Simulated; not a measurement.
# Single-point calculation, with input and output: SiH$_{4}$Se

SiH$_{4}$Se, computed with RKS wB97X-V/def2-TZVPP.

The geometry comes from this level: PBE0-D4/def2-TZVP.

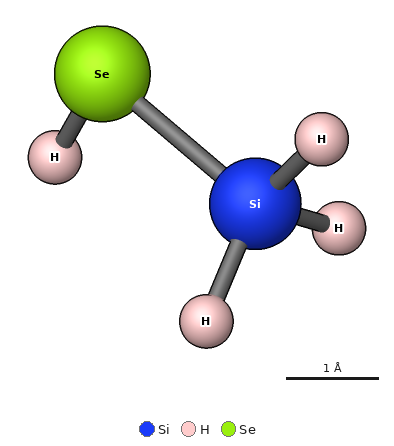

Figure 1. The structure (ball-and-stick view, seen at a tilt). Bond lengths as drawn: H–Se 1.47 Å, H–Si 1.48 Å and Se–Si 2.28 Å.

**Input**
```yaml
crystal:
  periodic: [false, false, false]
  atoms:
    - {symbol: Si, position_ang: [-1.107579, 0.043701, -0.228445]}
    - {symbol: H, position_ang: [-1.355214, -1.116816, -1.117477]}
    - {symbol: H, position_ang: [-2.372643, 0.460360, 0.426301]}
    - {symbol: H, position_ang: [-0.571546, 1.181349, -1.016555]}
    - {symbol: Se, position_ang: [0.412878, -0.706075, 1.294770]}
    - {symbol: H, position_ang: [0.461731, 0.582073, 1.999662]}
basis:
  gaussian: {orbitals: def2-TZVPP}
hamiltonian: {xc: {name: wB97X-V}}
```

Command:
```bash
dft run in.yaml --threads 4 --pin off --events-out ev --progress --plain --max-ram 9574MiB
```

**Output**
```
Functional definition: wB97X-V
  name "wB97X-V"
  cite "Mardirossian & Head-Gordon, Phys. Chem. Chem. Phys. 16, 9904 (2014) doi:10.1039/C3CP54374A"
  cite "Becke, J. Chem. Phys. 107, 8554 (1997) doi:10.1063/1.475007"
  cite "Vydrov & Van Voorhis, J. Chem. Phys. 133, 244103 (2010) doi:10.1063/1.3521275"
  parameter omega = 0.3/bohr
  parameter cx = 0.167
  parameter cx1 = 0.603
  parameter cx2 = 1.194
  parameter css0 = 0.556
  parameter css1 = -0.257
  parameter cos0 = 1.219
  parameter cos1 = -1.850
  parameter b = 6.0
  parameter c = 0.01
  exchange = spin_sum(e_x_unif_sr(omega)*poly(b97_u_x, 1 - cx, cx1, cx2)) + cx*exact_x_sr(omega) + exact_x_lr(omega)
  correlation = spin_sum(e_c_pw_same_spin*poly(b97_u_same, css0, css1))
      + integral(e_c_pw_opposite_spin*poly(b97_u_opposite, cos0, cos1)) + vv10(b, c)
936 factors; their error is unknown
196 factors; integrals over basis functions are off by at most 1.2e-5 eV
mean field evaluation 1: about -73285.2734 eV, gradient 1.0e1 eV
mean field evaluation 2: about -73285.6047 eV, gradient 3.8e0 eV
mean field evaluation 4: about -73285.6485 eV, gradient 3.7e-1 eV
mean field evaluation 8: about -73285.9250 eV, gradient 3.1e-1 eV
mean field evaluation 16: about -73285.9251 eV, gradient 2.2e-5 eV
mean field -73285.92505877 eV, -2693.2080709255 hartree, gradient 2.2e-5 eV, S^2 0.000000; 0 other end points of the search recorded, 0 dependent functions left out
reference -73285.92505697 eV, -2693.2080708593 hartree; 26, 26 occupied and 120, 120 virtual orbitals, 936 factors
Total energy: -73285.92505697 eV, -2693.2080708593 hartree
```

**Key numbers**

| quantity | value |
| --- | --- |
| outcome | converged |
| total energy | −73285.9251 eV |
| SCF solution under orbital rotations | stable |
| hardware | 4 threads of AMD EPYC, 180 GiB of memory available, shared host |
| wall time | 8 s (CPU time 22 s) |
| peak memory | 0.45 GiB |
